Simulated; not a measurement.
# Al3GaN4 (Pm): the host for defect calculations

Before any defect goes in: Al3GaN4 (Pm) at rest, and how it screens a charge.

Program: an electronic-structure code. Level of theory: plane-wave PAW DFT, r2SCAN; relaxation of the host's cell and atoms; PAW set soft_1, in the first sound run; inputs show where later runs differ. Results are calculated unless marked as measured.

### Step 1. Starting point

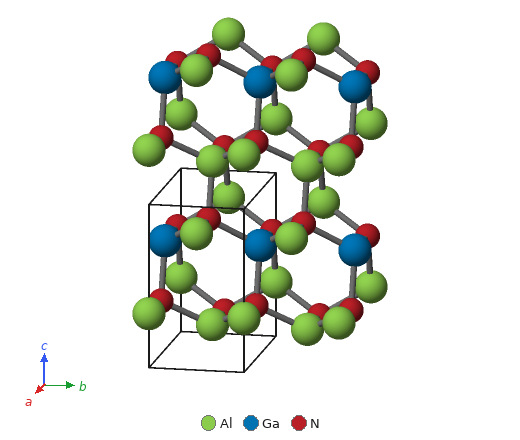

The starting structure, seen slightly off an axis (aluminium green, gallium blue, nitrogen red). 1×2×2 cells are drawn. Some periodic images of atoms are drawn too.

Structure file:

```xyz
8
Lattice="5.0377 0.0000 0.0000 0.0000 3.1254 0.0000 -0.0034 0.0000 5.4112" Properties=species:S:1:pos:R:3 pbc="T T T"
Al    2.5188    1.5627    0.9052
Al    0.0010    1.5627    4.5181
Al    0.0034    0.0000    1.7943
Ga    2.5152    0.0000    3.6047
N     0.5526    0.0000    3.6054
N     0.6170    1.5627    0.9046
N     3.1503    1.5627    4.5523
N     3.1400    0.0000    1.7601
```

### Step 2. Host cell relaxation

Lattice and positions are set free, within the symmetry that the program keeps.

Input file cell/input.yaml:

```yaml
crystal:
  lattice:
    - [5.0376936, 0.0, 0.0]
    - [0.0, 3.1254378, 0.0]
    - [-0.003356, 0.0, 5.4111721]
  atoms:
    - { symbol: Al, position: [0.50009873, 0.5, 0.16728039] }
    - { symbol: Al, position: [0.00076357, 0.5, 0.83496431] }
    - { symbol: Al, position: [0.00088655, 0.0, 0.3315828] }
    - { symbol: Ga, position: [0.49971489, 0.0, 0.66616374] }
    - { symbol: "N", position: [0.11013543, 0.0, 0.66629554] }
    - { symbol: "N", position: [0.12258652, 0.5, 0.16717386] }
    - { symbol: "N", position: [0.62590355, 0.5, 0.84127752] }
    - { symbol: "N", position: [0.62350976, 0.0, 0.32526284] }
basis:
  ecutwfc: 500
  xc_grid: 2
hamiltonian:
  xc: r2scan
  pseudopotentials: { kind: paw, paw: { folder: soft_1 } }
kpoints:
  mp_grid: { grid: [6, 9, 5] }
scf:
  occupations: { method: fixed }
  max_iter: 100
relax:
  f_tol: 0.005
  max_steps: 60
  cell: {}
output:
  forces: true
  stress: true
checkpoint:
  write: "../cell.run"
  compress: false
  write_wavefunctions: false
  write_every: 100000
```

Started as:

```
dft run input.yaml --threads 4 --pin off --max-ram 15073MiB --backend cpu --events-out ev --progress --plain --runs-dir out
```

Numbers of over 12 decimals in the logs are rounded to 6 here.

The program printed:

```text
[... repeated set-up lines and file paths are left out, and long positions are rounded to six places ...]
Engine: dft, x86_64-unknown-linux-gnu
Pseudopotentials: kind: paw
Pseudopotential: Al, paw, valence charge 3, recommended cutoff 500 eV (meta_gga), soft_1/Al.paw
Pseudopotential: Ga, paw, valence charge 13, recommended cutoff 500 eV (meta_gga), soft_1/Ga.paw
Pseudopotential: N, paw, valence charge 5, recommended cutoff 500 eV (meta_gga), soft_1/N.paw
Functional definition: r2SCAN
  parameter k0 = 0.174
  parameter k1 = 0.065
  parameter a1 = 4.9479
  exchange = r2scan_x(k0 = k0, k1 = k1, a1 = a1)
  correlation = r2scan_c
Crystal: 8 atoms, lattice volume = 85.199 Å³
Basis set: ecut = 500 eV, 2167 PW (Γ), exchange–correlation on 80×48×80 points (8 copies of the dense FFT grid, shifted against one another)
Bands: 29, of which v1, the nominal top of the filled ones, is band 21 counted from 1 (20 counted from 0)
Symmetry: 2 space group operations
Space group: Pm (ITA 6), of the structure as read, at distance tolerance 4.4e-5 Å
k-points: 80 of 270 (time reversal used)
Non-local potential: Al, projectors of the file, l = 0: 2, l = 1: 2, l = 2: 1
Non-local potential: Ga, projectors of the file, l = 0: 2, l = 1: 2, l = 2: 3, l = 3: 1
Non-local potential: N, projectors of the file, l = 0: 2, l = 1: 2, l = 2: 1
PAW form: soft (Blöchl's): semilocal exchange-correlation on the pseudo side does not see the compensation charge
PAW frozen core: Al, regenerated for the run's functional (the file was generated under x = pbe(κ = 0.804, μ = 0.219515), c = pbe(β = 0.066725))
PAW frozen core: Ga, regenerated for the run's functional (the file was generated under x = pbe(κ = 0.804, μ = 0.219515), c = pbe(β = 0.066725))
PAW frozen core: N, regenerated for the run's functional (the file was generated under x = pbe(κ = 0.804, μ = 0.219515), c = pbe(β = 0.066725))
PAW one-centre angular grid: Al, 302 points (default); XC on 160 Gauss nodes
PAW one-centre angular grid: Ga, 590 points (default); XC on 160 Gauss nodes
PAW one-centre angular grid: N, 302 points (default); XC on 160 Gauss nodes
Initial density: superposition of atomic densities (chi_scale 0.1, normalization cell, long waves kept (reshape's long-wave potential 0.14 eV rms))
Initial wavefunctions: pseudopotential atomic-orbital guess
Functional: x = r2scan, c = r2scan; τ floored in thin density (d = 2e-4 eV/Å³)
SCF iter   1: F=—  HF=-6965.327014 eV  |F-HF|=—  |Δ(HF+E_count)|=         —  Δρ=1.33e-1  dr2=1.58e1  dr2_τ=1.82e0  ethr=3.10e-3  ⟨swp⟩=4.8  Hψ=8780  notcnv=0  defer=447
preconditioner: auto → Resta (q_TF=auto, 2.425 Å⁻¹)  ε∞=3.4  [insulator: Δε(μ)=4.808 eV  Ē_g=16.860 eV  n_scr=20 (ndim 8)  ℏωp=26.1 eV  f_vac=0.000  ε∞_Penn≈3.4]
SCF iter   2: F=—  HF=-6961.518186 eV  |F-HF|=—  |Δ(HF+E_count)|=    3.81e0  Δρ=5.04e-2  dr2=1.43e0  dr2_τ=3.10e-1  ethr=3.10e-3  ⟨swp⟩=3.0  Hψ=5198  notcnv=0  defer=471
SCF iter   3: F=—  HF=-6961.808700 eV  |F-HF|=—  |Δ(HF+E_count)|=   2.91e-1  Δρ=2.27e-2  dr2=3.13e-1  dr2_τ=1.73e-2  ethr=3.10e-3  ⟨swp⟩=3.0  Hψ=3142  notcnv=0  defer=379
automatic band count: iteration 3 solves 28 bands in place of 29: the levels show a gap, and the empty bands left out lie too high to hold charge; the band table lists the bands solved (type scf.n_extra_bands for more)
SCF iter   4: F=—  HF=-6961.814714 eV  |F-HF|=—  |Δ(HF+E_count)|=   6.01e-3  Δρ=3.51e-3  dr2=5.33e-3  dr2_τ=4.84e-4  ethr=7.46e-4  ⟨swp⟩=3.0  Hψ=3917  notcnv=0  defer=384
SCF iter   5: F=—  HF=-6961.816164 eV  |F-HF|=—  |Δ(HF+E_count)|=   1.45e-3  Δρ=9.38e-4  dr2=8.31e-4  dr2_τ=4.64e-5  ethr=1.27e-5  ⟨swp⟩=2.0  Hψ=3595  notcnv=0  defer=400
SCF iter   6: F=—  HF=-6961.815875 eV  |F-HF|=—  |Δ(HF+E_count)|=   2.89e-4  Δρ=3.46e-4  dr2=1.15e-4  dr2_τ=3.46e-6  ethr=1.98e-6  ⟨swp⟩=2.0  Hψ=3839  notcnv=0  defer=400
SCF iter   7: F=—  HF=-6961.815853 eV  |F-HF|=—  |Δ(HF+E_count)|=   2.10e-5  Δρ=7.32e-5  dr2=3.38e-6  dr2_τ=1.98e-7  ethr=2.74e-7  ⟨swp⟩=2.0  Hψ=3677  notcnv=0  defer=261
SCF iter   8: F=—  HF=-6961.815855 eV  |F-HF|=—  |Δ(HF+E_count)|=   1.96e-6  Δρ=4.39e-5  dr2=1.57e-6  dr2_τ=2.36e-7  ethr=8.05e-9  ⟨swp⟩=2.0  Hψ=3914  notcnv=0  defer=193
SCF iter   9: F=-6961.815855 eV  HF=-6961.815855 eV  |F-HF|=7.70e-9  |Δ(HF+E_count)|=   3.80e-7  Δρ=7.37e-6  dr2=4.79e-8  dr2_τ=5.38e-9  ethr=2.38e-10  ⟨swp⟩=2.8  Hψ=8353  notcnv=0
SCF 1 converged in 9 iterations: F = -6961.815855 eV  dr2 = 4.79e-8
  greatest PAW one-centre occupation: 0.994 electrons in one spin orbital (limit 2), on the Ga atom at site 3 (counted from 0), in its partial waves of l = 2
relax step   1: F+E_penalty+E_count = -6961.81585505 eV  Δ(F+E_penalty+E_count) = +0.000e0 eV  max|allowed force component| = 7.983e-2 eV/Å  Δτ_max = 0.0000 Å  P = -0.059 GPa  Ω = 85.199 Å³  (9 SCF iters, dr2 threshold 1.00e-7 eV, accepted)
[... the SCF cycles and remarks between the steps are left out from here to the last step ...]
relax step   2: F+E_penalty+E_count = -6961.81621319 eV  Δ(F+E_penalty+E_count) = -3.581e-4 eV  max|allowed force component| = 3.345e-2 eV/Å  Δτ_max = 0.0025 Å  P = -0.014 GPa  Ω = 85.181 Å³  energy of the carried Pulay correction = +6.350e-6 eV  (4 SCF iters, dr2 threshold 3.98e-7 eV, accepted)
relax step   3: F+E_penalty+E_count = -6961.81629295 eV  Δ(F+E_penalty+E_count) = -7.976e-5 eV  max|allowed force component| = 3.277e-3 eV/Å  Δτ_max = 0.0015 Å  P = +0.007 GPa  Ω = 85.173 Å³  energy of the carried Pulay correction = +9.282e-6 eV  (4 SCF iters, dr2 threshold 6.99e-8 eV, accepted)
Initial wavefunctions: pseudopotential atomic-orbital guess (no wavefunctions were taken with the density)
iter 1 solved again at ethr=5.10e-8 eV; its pass at ethr=3.10e-3 eV (dr2=2.14e-5 eV) is discarded
SCF iter   1: F=—  HF=-6961.816284 eV  |F-HF|=—  |Δ(HF+E_count)|=         —  Δρ=9.61e-6  dr2=5.05e-8  dr2_τ=3.22e-9  ethr=5.10e-8  ⟨swp⟩=3.0  Hψ=15188  notcnv=0  defer=476
SCF iter   2: F=—  HF=-6961.816282 eV  |F-HF|=—  |Δ(HF+E_count)|=   1.48e-6  Δρ=5.53e-6  dr2=1.90e-8  dr2_τ=6.32e-10  ethr=1.20e-10  ⟨swp⟩=2.1  Hψ=3539  notcnv=0  defer=434
SCF iter   3: F=—  HF=-6961.816282 eV  |F-HF|=—  |Δ(HF+E_count)|=   6.77e-9  Δρ=2.34e-6  dr2=3.35e-9  dr2_τ=1.03e-10  ethr=4.53e-11  ⟨swp⟩=2.9  Hψ=4041  notcnv=0  defer=434
SCF iter   4: F=—  HF=-6961.816282 eV  |F-HF|=—  |Δ(HF+E_count)|=  6.62e-10  Δρ=4.11e-7  dr2=1.12e-10  dr2_τ=4.30e-12  ethr=7.98e-12  ⟨swp⟩=2.0  Hψ=3696  notcnv=0  defer=434
SCF iter   5: F=-6961.816282 eV  HF=-6961.816282 eV  |F-HF|=1.18e-11  |Δ(HF+E_count)|=  5.37e-11  Δρ=1.39e-7  dr2=1.57e-11  dr2_τ=2.94e-12  ethr=1.00e-12  ⟨swp⟩=4.0  Hψ=7307  notcnv=0
SCF 4 converged in 5 iterations: F = -6961.816282 eV  dr2 = 1.57e-11
relax step   4: F+E_penalty+E_count = -6961.81628240 eV  Δ(F+E_penalty+E_count) = +1.055e-5 eV  max|allowed force component| = 3.258e-3 eV/Å  Δτ_max = 0.0000 Å  P = +0.007 GPa  Ω = 85.173 Å³  stress off target by 1.87e-2 GPa  SCF on the basis re-selected at this cell (its energy is not comparable with the rows above)  (5 SCF iters)
basis re-selected at this cell: Δ(F+E_penalty+E_count) = +1.055e-5 eV, ΔP = +0.000 GPa vs the last step (what re-selecting the basis moved, of the pressure what is left beyond the Pulay correction that the steps carried, after the strain that the cell walked [...]
SCF converged after 5 iterations
Free energy (F): -6961.816282 eV
Harris-Foulkes:  -6961.816282 eV  (|F-HF|=1.18e-11)
Internal energy: -6961.816282 eV  (E = F + TS)
E sigma→0 (E₀):  -6961.816282 eV
Fermi energy:    7.555846 eV
--- Per-component energies (eV) ---
  E_band       = 6.693269
  E_kinetic    = 714.040079
  E_local      = -2593.528072  (includes V_loc(G=0)·N_el)
  E_nonlocal   = 77.799466
  E_hartree    = 1401.089359
  E_xc         = -404.825941
  E_vxc        = -493.799610  (∫ρ·V_xc dr)
  E_paw        = -3956.661063  (= ΣΔE_a)
  E_vpaw       = -526.495380  (= ΣTr[D̂ρ^β])
  E_aug_tail   = 0.000064  (compensation charges beyond the density's cutoff)
  E_vtau       = 26.498027  (kinetic-family band-sum trace: ∫τ·v_τ [+ j·A + Jᵃ·Aᵃ] dr)
  E_ewald      = -2198.778525
  E_core_change = -0.951649  (= ΣΔE_core)
  E_smearing   = -0.000000  (= −TS)
  E_closure    = 0.000000  (closes the sum)
  Σ components = -6961.816282   (vs F -6961.816282, Δ=0.00e0)
--- Forces (eV/Å), atoms counted from 1 ---
  atom   1  Al     0.00192102     0.00000000     0.00185748
  atom   2  Al     0.00024266     0.00000000     0.00209383
  atom   3  Al    -0.00070763     0.00000000    -0.00217782
  atom   4  Ga    -0.00111632     0.00000000    -0.00062479
  atom   5  N     -0.00294963     0.00000000    -0.00048602
  atom   6  N     -0.00362297     0.00000000    -0.00132206
  atom   7  N     -0.00263388     0.00000000    -0.00112916
  atom   8  N     -0.00182687     0.00000000    -0.00155322
  max |Σ_I F_I| component: 1.07e-2 eV/Å
--- Stress (GPa, compression-positive) ---
        0.017459       0.000000      -0.004553
        0.000000       0.000650       0.000000
       -0.004542       0.000000       0.002478
  P = ⅓ Tr σ = 0.0069 GPa (0.069 kbar)
--- Relaxed structure (3 steps of the walk, 3 accepted, 1 SCFs on fresh bases) ---
  F+E_penalty+E_count = -6961.81628240 eV   max|allowed force component| = 3.258e-3 eV/Å   (the final SCF, on the basis selected at the relaxed cell)
  cell:  # Å, volume = 85.1731 Å³
    - [5.037937, 0, 6.313671061609545e-5]
    - [0, 3.124872, -1.1825792052286408e-19]
    - [-0.00328834, -2.0475312271700479e-19, 5.410250]
  atoms:
    - { symbol: Al, position: [0.500201, 0.5, 0.167258] }
    - { symbol: Al, position: [0.000678, 0.5, 0.834908] }
    - { symbol: Al, position: [0.000991, 0, 0.331636] }
    - { symbol: Ga, position: [0.499529, 0, 0.666217] }
    - { symbol: N, position: [0.110711, 0, 0.666310] }
    - { symbol: N, position: [0.122660, 0.5, 0.167131] }
    - { symbol: N, position: [0.625425, 0.5, 0.840689] }
    - { symbol: N, position: [0.623404, 2.2633370070959635e-19, 0.325852] }
```

The job ended after 18 s (4 threads of Intel Xeon Platinum 8488C (Sapphire Rapids), shared host; peak memory 0.6 GiB; 68 s of CPU time).

Little changed from the start: no atom moved by 0.005 Å and no cell edge by 0.1 %.

This step gave:

| Quantity | Value |
| --- | --- |
| pressure | 0.006862 GPa |

### Step 3. Dielectric tensors of the host

The response to a uniform electric field gives the electronic dielectric tensor.

This step: plane-wave PAW DFPT, PBEsol; dielectric tensors, Born charges and zone-centre modes of the host; PAW set soft_1.

Input file eps/input.yaml:

```yaml
crystal:
  lattice:
    - [5.0379367997, 0.0, 6.31367e-05]
    - [0.0, 3.1248715824, 0.0]
    - [-0.0032883445, 0.0, 5.4102499739]
  atoms:
    - { symbol: Al, position: [0.5002012431, 0.5, 0.1672583389] }
    - { symbol: Al, position: [0.0006777293, 0.5, 0.8349084646] }
    - { symbol: Al, position: [0.0009909916, 0.0, 0.3316356571] }
    - { symbol: Ga, position: [0.4995292868, 0.0, 0.6662167545] }
    - { symbol: "N", position: [0.110710754, 0.0, 0.6663104254] }
    - { symbol: "N", position: [0.1226597549, 0.5, 0.1671305307] }
    - { symbol: "N", position: [0.6254249339, 0.5, 0.840689242] }
    - { symbol: "N", position: [0.6234043064, 0.0, 0.3258515867] }
basis:
  ecutwfc: 420
hamiltonian:
  xc: pbesol
  pseudopotentials: { kind: paw, paw: { folder: soft_1 }, xc_functional: pbe }
kpoints:
  mp_grid: { grid: [5, 8, 5] }
scf:
  occupations: { method: fixed }
  max_iter: 100
phonons:
  method: dfpt
  dielectric: true
  rigid_motions: translations
```

The program printed:

```text
[...]
Crystal: 8 atoms, lattice volume = 85.173 Å³
Basis set: ecut = 420 eV, 1681 PW (Γ), exchange–correlation on 72×48×80 points (8 copies of the dense FFT grid, shifted against one another)
Bands: 29, of which v1, the nominal top of the filled ones, is band 21 counted from 1 (20 counted from 0)
Symmetry: 2 space group operations
k-points: 101 of 200 (irreducible under 1 space group operation, time reversal used)
[...]
SCF iter   1: F=—  HF=-6845.284928 eV  |F-HF|=—  |Δ(HF+E_count)|=         —  Δρ=1.26e-1  dr2=1.45e1  ethr=3.10e-3  ⟨swp⟩=4.7  Hψ=11015  notcnv=0  defer=578
[...]
SCF iter  13: F=-6840.702566 eV  HF=-6840.702566 eV  |F-HF|=0.00e0  |Δ(HF+E_count)|=  1.82e-11  Δρ=1.87e-7  dr2=2.41e-11  ethr=1.00e-12  ⟨swp⟩=12.2  Hψ=17957  notcnv=0
SCF 1 converged in 13 iterations: F = -6840.702566 eV  dr2 = 2.41e-11
[...]
NSCF: frozen V_eff on 8 k-points
DFPT response loops at Γ: preconditioner auto → Resta (q_TF=auto, 2.425 Å⁻¹)  ε∞=4.1 (no band partly filled); β = 1.00, the filter's whole step (`scf.mixing.beta` (0.50) is not read by the response loops at its default; [...]
── the response to a field inside a basis, on 6×8×6 k-points: an SCF that follows is theirs, and a resumed run solves both again ──
Bands: 22, of which v1, the nominal top of the filled ones, is band 21 counted from 1 (20 counted from 0)
k-points: 72 of 288 (time reversal used)
[...]
Eigensolver: Dense (72 Hₖ)
SCF iter   1: F=—  HF=-6840.682743 eV  |F-HF|=—  |Δ(HF+E_count)|=         —  Δρ=2.53e-4  dr2=1.45e-5  ethr=1.00e-1
[...]
SCF iter   4: F=-6840.682748 eV  HF=-6840.682748 eV  |F-HF|=2.95e-8  |Δ(HF+E_count)|=   8.14e-7  Δρ=5.59e-6  dr2=1.46e-8  ethr=7.25e-10
SCF 1 converged in 4 iterations: F = -6840.682748 eV  dr2 = 1.46e-8
DFPT response loops at Γ: preconditioner auto → none (the input reference at scf.mixing.eps_inf says where Resta's filter doesn't serve); β = 0.50; Broyden in place of MSR1
WARN: field response: ε∞ stands inside a basis, on 6×8×6 points; [...]
SCF converged after 13 iterations
Free energy (F): -6840.702566 eV
[...]
Internal energy: -6840.702566 eV  (E = F + TS)
E sigma→0 (E₀):  -6840.702566 eV
Fermi energy:    7.705306 eV
[...]
--- Band table (eV; the first three rows and the last of 101) ---
[...]
[... further k-points left out ...]
--- Phonons (Γ-DFPT): 24 representative perturbations + reference, on 101 of 200 k-points (Σ response iterations 79) ---
  k mesh reduced under 1 symmetry operation, with k and −k counted as one. Each operation leaves every solved perturbation unchanged. A smaller set is not considered because the run solves the response to a homogeneous field
  ASR residual: 1.220e-4 → 0.000e0 eV/Å²; symmetrization residual: 7.625e-6 eV/Å²
  ASR residual per site (eV/Å²): 1.22e-4 3.53e-5 2.22e-5 2.04e-5 8.98e-5 1.21e-4 7.67e-5 7.97e-5
  Γ frequencies (cm⁻¹): 0.00 0.00 0.00 170.85 196.65 220.81 244.09 306.67 350.76 416.01 488.25 513.43 577.62 594.02 602.52 635.32 643.91 651.03 657.97 673.00 673.38 707.32 714.03 730.31
  ε∞ (high-frequency dielectric tensor):
        4.979828     0.000000    -0.001758
        0.000000     4.782976    -0.000000
       -0.001758    -0.000000     4.788931
  ε⁰ (static dielectric tensor: ions relaxed, cell fixed):
        9.910082     0.000000    -0.003037
        0.000000     8.587891    -0.000000
       -0.003037    -0.000000     8.628701
  ε⁰ − ε∞ (ionic part):
        4.930254     0.000000    -0.001279
        0.000000     3.804915    -0.000000
       -0.001279    -0.000000     3.839769
  softest optical mode at Γ: 170.85 cm⁻¹; the repairs (sum rule, projections) moved no ω² at Γ by more than (2.48 cm⁻¹)²
  Born effective charges Z* (e; rows j = field, columns β = displacement):
    site 0:
         2.58198    0.00000    0.01431
         0.00000    2.50774   -0.00000
         0.02337   -0.00000    2.64516
    site 1:
         2.77101    0.00000   -0.16118
         0.00000    2.50129   -0.00000
         0.10167   -0.00000    2.54850
    site 2:
         2.74125    0.00000    0.15818
         0.00000    2.53814   -0.00000
        -0.10078   -0.00000    2.49496
    site 3:
         2.66567    0.00000   -0.00566
         0.00000    2.59962   -0.00000
        -0.01748   -0.00000    2.49242
    site 4:
        -2.72159   -0.00000    0.02134
        -0.00000   -2.47505    0.00000
        -0.00215    0.00000   -2.46564
    site 5:
        -2.68353   -0.00000   -0.02251
        -0.00000   -2.51908    0.00000
        -0.00108    0.00000   -2.53651
    site 6:
        -2.67307   -0.00000   -0.00623
        -0.00000   -2.67544    0.00000
        -0.04775    0.00000   -2.56468
    site 7:
        -2.68172   -0.00000    0.00177
        -0.00000   -2.47723    0.00000
         0.04420    0.00000   -2.61421
  Z* charge neutrality: 1.324e-2 e pre-enforcement
  solved inside a basis spanned on kpoints, on 6×8×6 k-points, its susceptibility summed on 8×12×6: ε∞ is read to err by 1.9e-2, Z* by 2.1e-2 e (field_mesh: kpoints solves on kpoints); Z* is corrected for what the basis lacks
  optical modes at Γ without the LO–TO term, one row a degenerate level:
      ω (cm⁻¹)  modes    IR ((D/Å)²/amu)
        170.85      1             0.0253
        196.65      1             0.0217
        220.81      1             0.0002
        244.09      1             0.2673
        306.67      1             0.0955
        350.76      1             0.4434
        416.01      1             1.1119
[...]
optical modes at Γ + LO–TO along q̂ = [1.0000, 0.0000, 0.0000]:
      ω (cm⁻¹)  modes    IR ((D/Å)²/amu)
[...]
optical modes at Γ + LO–TO along q̂ = [0.0000, 1.0000, 0.0000]:
      ω (cm⁻¹)  modes    IR ((D/Å)²/amu)
[...]
optical modes at Γ + LO–TO along q̂ = [0.0000, 0.0000, 1.0000]:
      ω (cm⁻¹)  modes    IR ((D/Å)²/amu)
[...]
577.62      1            13.8769
        594.03      1            49.2545
        611.36      1             3.6193
        635.98      1            10.2106
        643.91      1            22.7477
        657.97      1             2.9727
        669.24      1             1.1870
        673.38      1            21.1926
        707.00      1             0.0487
        713.45      1             0.4075
        727.85      1             1.7904
        861.04      1            60.5495
```

Wall time 2.4 min (4 threads); peak memory 1.4 GiB; 8.6 min of CPU time.

In the SCF lines HF is the Harris–Foulkes energy and dr2 the Hartree energy of the density residual, in eV; the loop may stop once dr2 is under the threshold and the program's other checks hold. Hψ counts applications of the Hamiltonian.

Electronic dielectric tensor:

```
4.98 0.00 0.00
0.00 4.78 0.00
0.00 0.00 4.79
```

Static dielectric tensor:

```
9.91 0.00 0.00
0.00 8.59 0.00
0.00 0.00 8.63
```

The principal values of the electronic dielectric tensor are 4.78, 4.79 and 4.98. The principal values of the static dielectric tensor are 8.59, 8.63 and 9.91.

(Part 1 of 3 ends here.)

[Logs are printed without paths, hosts, clocks, repeated set-up lines and the standing remarks that a program may print on its own settings, such as how far it seeks lower states.]

[Hosts, paths, dates, database ids (printed as entryN), source tags and the programs' standing remarks are cut or masked in the printed files.]

[Runs of the host that timed out are not shown.]

[For some hosts the program warned that the k-mesh of the response run may be too coarse for force constants and the static dielectric constant; such warnings are not always shown.]
